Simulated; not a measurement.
# Geometry relaxation of MnSb (part 1 of 2)

MnSb (P6₃/mmc, 4 atoms in the cell), computed with DFT, PBE, plane waves, PAW, spin-polarised.

The structure derives from an entry of the Crystallography Open Database.

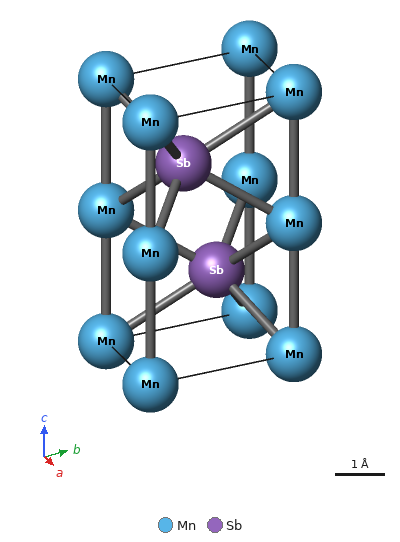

*The starting structure (ball-and-stick view of the cell of the calculation, seen slightly off an axis).*

Near neighbours in the crystal (not all of them lie inside the picture): Mn has 2 Mn at 2.77 Å and 6 Sb at 2.72 Å; Sb has 6 Mn at 2.72 Å.

### Input
```yaml
crystal:
  lattice:
    - [4.0498521974, 0.0, 0.0]
    - [-2.0249260987, 3.5072748846, 0.0]
    - [0.0, 0.0, 5.5479188318]
  atoms:
    - { symbol: Mn, position: [0.0, 0.0, 0.0], spin: 3.59 }
    - { symbol: Mn, position: [0.0, 0.0, 0.5], spin: 3.59 }
    - { symbol: Sb, position: [0.3333333333, 0.6666666667, 0.25] }
    - { symbol: Sb, position: [0.6666666667, 0.3333333333, 0.75] }
basis:
  ecutwfc: 300
  ecutrho_ratio: 4
kpoints:
  mp_grid: { grid: [6, 6, 4] }
hamiltonian:
  xc: pbe
scf:
  occupations: { method: gaussian, width: 0.05 }
output:
  forces: true
  stress: true
  eigenvalues: true
  populations: true
magnetization:
  spin_polarized: true
relax:
  f_tol: 0.01
  max_steps: 40
  cell: { stress_tol: 0.1, fix: [volume] }
```

Run as:
```bash
dft run input.yaml --threads 1 --pin off --max-ram 2560MiB --backend cpu --events-out ev --progress --plain --runs-dir out
```

### Output
```
Warning: basis.ecutwfc = 300 eV is below the records' recommended 420 eV, and the density's cutoff is lower with it unless basis.ecutrho_ratio is high enough to keep the records' density cutoff: compare with a run at a higher cutoff
Warning: basis.ecutrho_ratio = 4 (ecutrho = 1200 eV) is below the records' recommended 1680 eV
Engine: dft, aarch64-unknown-linux-gnu
Pseudopotentials: kind: paw
Pseudopotential: Mn, paw, valence charge 15, recommended cutoff 420 eV (normal), Mn.paw
Pseudopotential: Sb, paw, valence charge 15, recommended cutoff 420 eV (normal), Sb.paw
Functional definition: PBE
  parameter kappa = 0.804
  parameter beta = 0.06672455060314922
  exchange = pbe_x(kappa = kappa, mu = beta*pi^2/3)
  correlation = pbe_c(beta = beta)
Crystal: 4 atoms, lattice volume = 78.802 Å³
Basis set: ecut = 300 eV, 915 PW (Γ), exchange–correlation on 48×48×64 points (8 copies of the dense FFT grid, shifted against one another)
Bands: 41, of which v1, the nominal top of the filled ones, is band 30 counted from 1 (29 counted from 0)
Symmetry: 24 space group operations
Space group: P63/mmc (ITA 194), of the structure as read, at distance tolerance 4.3e-5 Å
Magnetic group: BNS 194.263 (UNI 1493), of the structure as read, at distance tolerance 4.3e-5 Å
k-points: 21 of 144
Non-local potential: Mn, projectors of the file, l = 0: 3, l = 1: 2, l = 2: 3, l = 3: 1
Non-local potential: Sb, projectors of the file, l = 0: 2, l = 1: 2, l = 2: 2, l = 3: 2
PAW form: soft (Blöchl's): semilocal exchange-correlation on the pseudo side does not see the compensation charge
PAW one-centre angular grid: Mn, 590 points (default); XC on 64 Gauss nodes
PAW one-centre angular grid: Sb, 590 points (default); XC on 64 Gauss nodes
Initial density: superposition of atomic densities (chi_scale 0.1, normalization cell)
Starting moments: Σ|m| = 7.18 μB on 2 of 4 sites
Initial wavefunctions: pseudopotential atomic-orbital guess
Functional: x = pbe(κ = 0.804, μ = 0.2195149727645171), c = pbe(β = 0.06672455060314922)
iter 1 solved again at ethr=1.03e-3 eV; its pass at ethr=3.10e-3 eV (dr2=6.20e-1 eV) is discarded
SCF iter   1: F=—  HF=-20764.776350 eV  |F-HF|=—  |Δ(HF+E_count)|=         —  Δρ=1.74e-2 (↑1.40e-2 ↓1.74e-2)  dr2=6.29e-1  dr2_m=7.67e-2  M=6.544 μB ∫|m|=7.208 μB  β_m=0.30  ethr=1.03e-3  ⟨swp⟩=1.4  Hψ=8941  notcnv=0
Mixer restart at iter 1: flushing history
preconditioner: auto → Kerker (q_TF=auto, 2.607 Å⁻¹)  [metal: Δε(μ)=0.027 eV  Ē_g=7.771 eV  σ=0.050 eV  W_gap=0.27  n_scr=22 (ndim 8)  ℏωp=20.5 eV  f_vac=0.000  D(μ)=2.03/eV (n_scr^D=20)]
spin=Collinear: Kerker preconditioning applied to the charge; magnetization (m = ρ↑ − ρ↓) channel mixes plain (no charge-response kernel on spin).
SCF iter   2: F=—  HF=-20765.246051 eV  |F-HF|=—  |Δ(HF+E_count)|=   4.70e-1  Δρ=1.50e-2 (↑1.33e-2 ↓1.50e-2)  dr2=7.12e-1  dr2_m=4.38e-2  M=6.496 μB ∫|m|=7.196 μB  β_m=0.65  ethr=1.03e-3  ⟨swp⟩=2.0  Hψ=2125  notcnv=0
preconditioner: auto → Resta (q_TF=auto, 2.607 Å⁻¹)  ε∞=8.0  [insulator: Δε(μ)=0.105 eV  Ē_g=7.762 eV  σ=0.050 eV  W_gap=0.82  n_scr=22 (ndim 8)  ℏωp=20.5 eV  f_vac=0.000  D(μ)=1.10/eV (n_scr^D=2)  ε∞_Penn≈8.0]
spin=Collinear: Resta preconditioning applied to the charge; magnetization (m = ρ↑ − ρ↓) channel mixes plain (no charge-response kernel on spin).
SCF iter   3: F=—  HF=-20766.010706 eV  |F-HF|=—  |Δ(HF+E_count)|=   7.65e-1  Δρ=1.10e-2 (↑8.00e-3 ↓1.10e-2)  dr2=4.49e-1  dr2_m=1.01e-2  M=6.457 μB ∫|m|=7.157 μB  β_m=0.82  ethr=1.03e-3  ⟨swp⟩=2.3  Hψ=2555  notcnv=0
SCF iter   4: F=—  HF=-20766.198669 eV  |F-HF|=—  |Δ(HF+E_count)|=   1.88e-1  Δρ=3.14e-3 (↑1.38e-3 ↓3.14e-3)  dr2=1.91e-2  dr2_m=2.34e-3  M=6.372 μB ∫|m|=7.077 μB  β_m=0.90  ethr=7.48e-4  ⟨swp⟩=2.4  Hψ=2789  notcnv=0  defer=134
SCF iter   5: F=—  HF=-20766.201367 eV  |F-HF|=—  |Δ(HF+E_count)|=         —  Δρ=4.44e-3 (↑4.44e-3 ↓7.24e-4)  dr2=1.48e-2  dr2_m=3.30e-3  M=6.305 μB ∫|m|=7.008 μB  β_m=0.90  ethr=3.18e-5  ⟨swp⟩=2.0  Hψ=2571  notcnv=0  defer=144
Mixer restart at iter 5: flushing history
SCF iter   6: F=—  HF=-20766.205427 eV  |F-HF|=—  |Δ(HF+E_count)|=   4.06e-3  Δρ=4.02e-3 (↑4.02e-3 ↓9.49e-4)  dr2=1.20e-2  dr2_m=1.84e-3  M=6.336 μB ∫|m|=7.041 μB  β_m=0.69  ethr=2.47e-5  ⟨swp⟩=2.1  Hψ=3304  notcnv=0  defer=144
SCF iter   7: F=—  HF=-20766.201228 eV  |F-HF|=—  |Δ(HF+E_count)|=   4.20e-3  Δρ=7.17e-4 (↑7.17e-4 ↓2.09e-4)  dr2=5.43e-4  dr2_m=8.85e-5  M=6.313 μB ∫|m|=7.018 μB  β_m=0.79  ethr=2.01e-5  ⟨swp⟩=2.0  Hψ=3445  notcnv=0  defer=141
SCF iter   8: F=—  HF=-20766.201237 eV  |F-HF|=—  |Δ(HF+E_count)|=   8.63e-6  Δρ=1.62e-4 (↑1.21e-4 ↓1.62e-4)  dr2=5.70e-5  dr2_m=7.95e-7  M=6.311 μB ∫|m|=7.017 μB  β_m=0.85  ethr=9.06e-7  ⟨swp⟩=2.0  Hψ=2158  notcnv=0  defer=144
SCF iter   9: F=—  HF=-20766.201258 eV  |F-HF|=—  |Δ(HF+E_count)|=   2.13e-5  Δρ=1.11e-4 (↑3.10e-5 ↓1.11e-4)  dr2=1.92e-5  dr2_m=1.67e-6  M=6.308 μB ∫|m|=7.014 μB  β_m=0.92  ethr=9.50e-8  ⟨swp⟩=1.9  Hψ=1984  notcnv=0  defer=145
SCF iter  10: F=—  HF=-20766.201259 eV  |F-HF|=—  |Δ(HF+E_count)|=   1.19e-6  Δρ=3.18e-5 (↑2.50e-5 ↓3.18e-5)  dr2=1.92e-6  dr2_m=2.23e-8  M=6.306 μB ∫|m|=7.012 μB  β_m=0.82  ethr=3.19e-8  ⟨swp⟩=2.0  Hψ=2198  notcnv=0  defer=146
SCF iter  11: F=—  HF=-20766.201259 eV  |F-HF|=—  |Δ(HF+E_count)|=   7.44e-8  Δρ=1.23e-5 (↑4.46e-6 ↓1.23e-5)  dr2=1.11e-7  dr2_m=3.45e-8  M=6.307 μB ∫|m|=7.013 μB  β_m=0.91  ethr=3.20e-9  ⟨swp⟩=2.5  Hψ=2689  notcnv=0  defer=146
SCF iter  12: F=—  HF=-20766.201259 eV  |F-HF|=—  |Δ(HF+E_count)|=   1.03e-7  Δρ=3.97e-6 (↑2.81e-6 ↓3.97e-6)  dr2=3.24e-8  dr2_m=4.08e-10  M=6.307 μB ∫|m|=7.013 μB  β_m=0.95  ethr=1.85e-10  ⟨swp⟩=2.0  Hψ=2189  notcnv=0  defer=146
SCF iter  13: F=-20766.201259 eV  HF=-20766.201259 eV  |F-HF|=2.87e-10  |Δ(HF+E_count)|=   3.21e-9  Δρ=5.20e-7 (↑2.58e-7 ↓5.20e-7)  dr2=4.02e-10  dr2_m=2.09e-11  M=6.307 μB ∫|m|=7.013 μB  ethr=5.40e-11  ⟨swp⟩=7.3  Hψ=6806  notcnv=0
SCF 1 converged in 13 iterations: F = -20766.201259 eV  dr2 = 4.02e-10
  greatest PAW one-centre occupation: 1.003 electrons in one spin orbital (limit 2), on the Mn atom at site 1 (counted from 0), in its partial waves of l = 1
relax step   1: F+E_penalty+E_count = -20766.20125923 eV  Δ(F+E_penalty+E_count) = +0.000e0 eV  max|allowed force component| = 1.619e-17 eV/Å  Δτ_max = 0.0000 Å  P = +2.921 GPa  Ω = 78.802 Å³  fix = [volume]  reactions: volume +2.921 GPa  (13 SCF iters, dr2 threshold 1.00e-7 eV, accepted)
Initial density: handed on by an earlier stage of this run
Starting moments: Σ|m| = 7.18 μB on 2 of 4 sites; this step starts from the density that it was given
Initial wavefunctions: those handed on with the density
iter 1 solved again at ethr=9.17e-8 eV; its pass at ethr=3.10e-3 eV (dr2=5.50e-5 eV) is discarded
SCF iter   1: F=—  HF=-20766.200557 eV  |F-HF|=—  |Δ(HF+E_count)|=         —  Δρ=3.10e-4 (↑2.45e-4 ↓3.10e-4)  dr2=4.92e-5  dr2_m=4.31e-5  M=6.297 μB ∫|m|=7.007 μB  β_m=0.65  ethr=9.17e-8  ⟨swp⟩=3.0  Hψ=8331  notcnv=0
preconditioner: auto → none  [metal: Δε(μ)=0.029 eV  Ē_g=7.749 eV  σ=0.050 eV  W_gap=0.30  n_scr=8 (ndim 8)  ℏωp=20.5 eV  f_vac=0.001  D(μ)=3.64/eV (n_scr^D=34)]
SCF iter   2: F=—  HF=-20766.200586 eV  |F-HF|=—  |Δ(HF+E_count)|=   2.86e-5  Δρ=2.49e-4 (↑2.49e-4 ↓1.60e-4)  dr2=7.02e-6  dr2_m=2.86e-5  M=6.293 μB ∫|m|=7.004 μB  β_m=0.65  ethr=8.19e-8  ⟨swp⟩=2.0  Hψ=2487  notcnv=0
SCF iter   3: F=—  HF=-20766.200589 eV  |F-HF|=—  |Δ(HF+E_count)|=   3.40e-6  Δρ=9.74e-5 (↑4.94e-5 ↓9.74e-5)  dr2=9.64e-6  dr2_m=1.59e-6  M=6.293 μB ∫|m|=7.005 μB  β_m=0.66  ethr=1.17e-8  ⟨swp⟩=2.1  Hψ=2994  notcnv=0
SCF iter   4: F=—  HF=-20766.200592 eV  |F-HF|=—  |Δ(HF+E_count)|=   2.99e-6  Δρ=9.58e-5 (↑9.58e-5 ↓3.69e-5)  dr2=2.59e-6  dr2_m=2.95e-6  M=6.290 μB ∫|m|=7.002 μB  β_m=0.66  ethr=1.17e-8  ⟨swp⟩=2.0  Hψ=2990  notcnv=0
SCF iter   5: F=—  HF=-20766.200591 eV  |F-HF|=—  |Δ(HF+E_count)|=   9.65e-7  Δρ=3.24e-5 (↑3.24e-5 ↓1.68e-5)  dr2=1.46e-7  dr2_m=4.20e-7  M=6.290 μB ∫|m|=7.002 μB  β_m=0.83  ethr=4.31e-9  ⟨swp⟩=2.0  Hψ=2009  notcnv=0
SCF iter   6: F=—  HF=-20766.200591 eV  |F-HF|=—  |Δ(HF+E_count)|=   3.82e-8  Δρ=4.66e-6 (↑4.66e-6 ↓3.96e-6)  dr2=7.64e-9  dr2_m=1.15e-8  M=6.289 μB ∫|m|=7.002 μB  β_m=0.83  ethr=2.43e-10  ⟨swp⟩=2.5  Hψ=2938  notcnv=0
SCF iter   7: F=-20766.200591 eV  HF=-20766.200591 eV  |F-HF|=4.56e-8  |Δ(HF+E_count)|=   2.49e-8  Δρ=5.77e-6 (↑1.59e-6 ↓5.77e-6)  dr2=5.18e-8  dr2_m=3.90e-9  M=6.289 μB ∫|m|=7.002 μB  ethr=1.27e-11  ⟨swp⟩=1.0  Hψ=4531  notcnv=0
SCF 2 converged in 7 iterations: F = -20766.200591 eV  dr2 = 5.18e-8
relax step   2: F+E_penalty+E_count = -20766.20059103 eV  Δ(F+E_penalty+E_count) = +6.682e-4 eV  max|allowed force component| = 1.850e-17 eV/Å  Δτ_max = 0.0000 Å  P = +2.818 GPa  Ω = 78.802 Å³  energy of the carried Pulay correction = -5.495e-4 eV  fix = [volume]  (7 SCF iters, dr2 threshold 2.67e-7 eV, rejected (line search))
iter 1 solved again at ethr=2.80e-8 eV; its pass at ethr=3.10e-3 eV (dr2=1.68e-5 eV) is discarded
SCF iter   1: F=—  HF=-20766.201226 eV  |F-HF|=—  |Δ(HF+E_count)|=         —  Δρ=1.67e-4 (↑1.32e-4 ↓1.67e-4)  dr2=1.53e-5  dr2_m=1.22e-5  M=6.295 μB ∫|m|=7.005 μB  β_m=0.65  ethr=2.80e-8  ⟨swp⟩=3.0  Hψ=8252  notcnv=0
preconditioner: auto → none  [metal: Δε(μ)=0.026 eV  Ē_g=7.748 eV  σ=0.050 eV  W_gap=0.28  n_scr=8 (ndim 8)  ℏωp=20.5 eV  f_vac=0.002  D(μ)=3.75/eV (n_scr^D=34)]
SCF iter   2: F=—  HF=-20766.201230 eV  |F-HF|=—  |Δ(HF+E_count)|=   3.23e-6  Δρ=1.36e-4 (↑1.36e-4 ↓8.75e-5)  dr2=2.13e-6  dr2_m=8.48e-6  M=6.297 μB ∫|m|=7.006 μB  β_m=0.65  ethr=2.55e-8  ⟨swp⟩=2.0  Hψ=2474  notcnv=0
SCF iter   3: F=—  HF=-20766.201231 eV  |F-HF|=—  |Δ(HF+E_count)|=   1.18e-6  Δρ=5.21e-5 (↑2.91e-5 ↓5.21e-5)  dr2=3.04e-6  dr2_m=4.24e-7  M=6.297 μB ∫|m|=7.006 μB  β_m=0.65  ethr=3.55e-9  ⟨swp⟩=2.1  Hψ=2994  notcnv=0
SCF iter   4: F=—  HF=-20766.201232 eV  |F-HF|=—  |Δ(HF+E_count)|=   8.10e-7  Δρ=5.39e-5 (↑5.39e-5 ↓2.07e-5)  dr2=8.21e-7  dr2_m=9.34e-7  M=6.298 μB ∫|m|=7.007 μB  β_m=0.65  ethr=3.55e-9  ⟨swp⟩=2.0  Hψ=2990  notcnv=0
SCF iter   5: F=—  HF=-20766.201231 eV  |F-HF|=—  |Δ(HF+E_count)|=   2.94e-7  Δρ=2.06e-5 (↑2.06e-5 ↓1.01e-5)  dr2=6.67e-8  dr2_m=1.62e-7  M=6.298 μB ∫|m|=7.007 μB  β_m=0.83  ethr=1.37e-9  ⟨swp⟩=2.0  Hψ=2013  notcnv=0
SCF iter   6: F=—  HF=-20766.201231 eV  |F-HF|=—  |Δ(HF+E_count)|=   6.84e-9  Δρ=3.58e-6 (↑3.58e-6 ↓2.46e-6)  dr2=3.28e-9  dr2_m=5.86e-9  M=6.299 μB ∫|m|=7.008 μB  β_m=0.83  ethr=1.11e-10  ⟨swp⟩=2.1  Hψ=2621  notcnv=0
SCF iter   7: F=—  HF=-20766.201231 eV  |F-HF|=—  |Δ(HF+E_count)|=   1.09e-8  Δρ=8.33e-7 (↑4.61e-7 ↓8.33e-7)  dr2=4.11e-10  dr2_m=2.34e-10  M=6.299 μB ∫|m|=7.008 μB  β_m=0.88  ethr=5.46e-12  ⟨swp⟩=2.0  Hψ=2640  notcnv=0
SCF iter   8: F=—  HF=-20766.201231 eV  |F-HF|=—  |Δ(HF+E_count)|=   1.25e-9  Δρ=3.04e-7 (↑5.18e-8 ↓3.04e-7)  dr2=8.42e-11  dr2_m=1.87e-11  M=6.299 μB ∫|m|=7.008 μB  β_m=0.92  ethr=1.00e-12  ⟨swp⟩=2.0  Hψ=2643  notcnv=0
SCF iter   9: F=-20766.201231 eV  HF=-20766.201231 eV  |F-HF|=1.16e-10  |Δ(HF+E_count)|=  2.51e-10  Δρ=2.71e-7 (↑9.38e-8 ↓2.71e-7)  dr2=1.20e-10  dr2_m=6.62e-12  M=6.299 μB ∫|m|=7.008 μB  ethr=1.00e-12  ⟨swp⟩=3.0  Hψ=5349  notcnv=0
SCF 3 converged in 9 iterations: F = -20766.201231 eV  dr2 = 1.20e-10
relax step   3: F+E_penalty+E_count = -20766.20123130 eV  Δ(F+E_penalty+E_count) = +2.793e-5 eV  max|allowed force component| = 9.252e-18 eV/Å  Δτ_max = 0.0000 Å  P = +2.875 GPa  Ω = 78.802 Å³  energy of the carried Pulay correction = -2.446e-4 eV  fix = [volume]  reactions: volume +2.875 GPa  (9 SCF iters, accepted)
Initial wavefunctions: pseudopotential atomic-orbital guess (no wavefunctions were taken with the density)
iter 1 solved again at ethr=1.29e-7 eV; its pass at ethr=3.10e-3 eV (dr2=7.73e-5 eV) is discarded
SCF iter   1: F=—  HF=-20766.204517 eV  |F-HF|=—  |Δ(HF+E_count)|=         —  Δρ=4.39e-5 (↑4.39e-5 ↓2.43e-5)  dr2=9.30e-7  dr2_m=1.23e-7  M=6.299 μB ∫|m|=7.008 μB  β_m=0.65  ethr=1.29e-7  ⟨swp⟩=3.0  Hψ=11343  notcnv=0
preconditioner: auto → none  [metal: Δε(μ)=0.029 eV  Ē_g=7.749 eV  σ=0.050 eV  W_gap=0.30  n_scr=8 (ndim 8)  ℏωp=20.5 eV  f_vac=0.002  D(μ)=3.72/eV (n_scr^D=34)]
SCF iter   2: F=—  HF=-20766.204516 eV  |F-HF|=—  |Δ(HF+E_count)|=   1.38e-6  Δρ=2.07e-5 (↑2.07e-5 ↓7.56e-6)  dr2=1.66e-7  dr2_m=8.31e-8  M=6.298 μB ∫|m|=7.007 μB  β_m=0.61  ethr=1.55e-9  ⟨swp⟩=2.4  Hψ=2847  notcnv=0
SCF iter   3: F=—  HF=-20766.204516 eV  |F-HF|=—  |Δ(HF+E_count)|=   9.19e-8  Δρ=1.21e-5 (↑1.21e-5 ↓4.26e-6)  dr2=1.43e-7  dr2_m=1.86e-8  M=6.298 μB ∫|m|=7.008 μB  β_m=0.51  ethr=2.77e-10  ⟨swp⟩=2.1  Hψ=2975  notcnv=0
SCF iter   4: F=—  HF=-20766.204516 eV  |F-HF|=—  |Δ(HF+E_count)|=   9.56e-9  Δρ=4.27e-6 (↑4.27e-6 ↓2.92e-6)  dr2=4.78e-9  dr2_m=7.44e-9  M=6.298 μB ∫|m|=7.007 μB  β_m=0.59  ethr=2.38e-10  ⟨swp⟩=2.0  Hψ=2896  notcnv=0
SCF iter   5: F=—  HF=-20766.204516 eV  |F-HF|=—  |Δ(HF+E_count)|=   1.23e-8  Δρ=1.90e-6 (↑1.90e-6 ↓1.83e-6)  dr2=5.14e-10  dr2_m=2.35e-9  M=6.298 μB ∫|m|=7.007 μB  β_m=0.79  ethr=7.97e-12  ⟨swp⟩=2.2  Hψ=2625  notcnv=0
SCF iter   6: F=—  HF=-20766.204516 eV  |F-HF|=—  |Δ(HF+E_count)|=   5.51e-9  Δρ=1.81e-6 (↑1.81e-6 ↓9.13e-7)  dr2=4.56e-10  dr2_m=1.30e-9  M=6.298 μB ∫|m|=7.007 μB  β_m=0.90  ethr=1.00e-12  ⟨swp⟩=2.5  Hψ=3038  notcnv=0
SCF iter   7: F=—  HF=-20766.204516 eV  |F-HF|=—  |Δ(HF+E_count)|=  3.38e-10  Δρ=3.64e-7 (↑3.64e-7 ↓2.98e-7)  dr2=1.95e-10  dr2_m=2.90e-11  M=6.298 μB ∫|m|=7.007 μB  β_m=0.84  ethr=1.00e-12  ⟨swp⟩=2.0  Hψ=2224  notcnv=0
SCF iter   8: F=—  HF=-20766.204516 eV  |F-HF|=—  |Δ(HF+E_count)|=  3.64e-11  Δρ=6.81e-8 (↑6.81e-8 ↓4.51e-8)  dr2=2.97e-12  dr2_m=1.37e-12  M=6.298 μB ∫|m|=7.007 μB  β_m=0.87  ethr=1.00e-12  ⟨swp⟩=1.8  Hψ=1981  notcnv=0
SCF iter   9: F=-20766.204516 eV  HF=-20766.204516 eV  |F-HF|=7.28e-12  |Δ(HF+E_count)|=  7.28e-12  Δρ=2.73e-8 (↑1.23e-8 ↓2.73e-8)  dr2=1.39e-12  dr2_m=4.91e-14  M=6.298 μB ∫|m|=7.007 μB  ethr=1.00e-12  ⟨swp⟩=2.0  Hψ=4160  notcnv=0
SCF 4 converged in 9 iterations: F = -20766.204516 eV  dr2 = 1.39e-12
relax step   4: F+E_penalty+E_count = -20766.20451597 eV  Δ(F+E_penalty+E_count) = -3.285e-3 eV  max|allowed force component| = 1.099e-17 eV/Å  Δτ_max = 0.0000 Å  P = +2.865 GPa  Ω = 78.802 Å³  fix = [volume]  reactions: volume +2.865 GPa  stress off target by 1.65e-1 GPa on what of the cell is left free  SCF on the basis re-selected at this cell (its energy is not comparable with the rows above)  (9 SCF iters)
basis re-selected at this cell: Δ(F+E_penalty+E_count) = -3.285e-3 eV, ΔP = -0.010 GPa vs the last step (what re-selecting the basis moved, of the pressure what is left beyond the Pulay correction that the steps carried, after the strain that the cell walked since its last selection, with what the two solves' SCF thresholds leave and, on support functions, any second-order correction that the steps lacked; it is no measure of the basis error at this ecutwfc). This SCF's stress stands 1.65e-1 GPa from its target on what of the cell is left free (relax.cell.stress_tol is 1.00e-1 GPa) and its largest allowed force component is 1.10e-17 eV/Å (relax.f_tol is 1.00e-2 eV/Å): not within both, so this SCF does not close the relaxation
iter 1 solved again at ethr=4.61e-9 eV; its pass at ethr=3.10e-3 eV (dr2=2.77e-6 eV) is discarded
```

The run behind this (4 atoms in its input) took 68 s on one thread of Arm Neoverse N1, with a peak memory of 0.38 GiB. The host was shared, so the time is rough. The program was a development build.
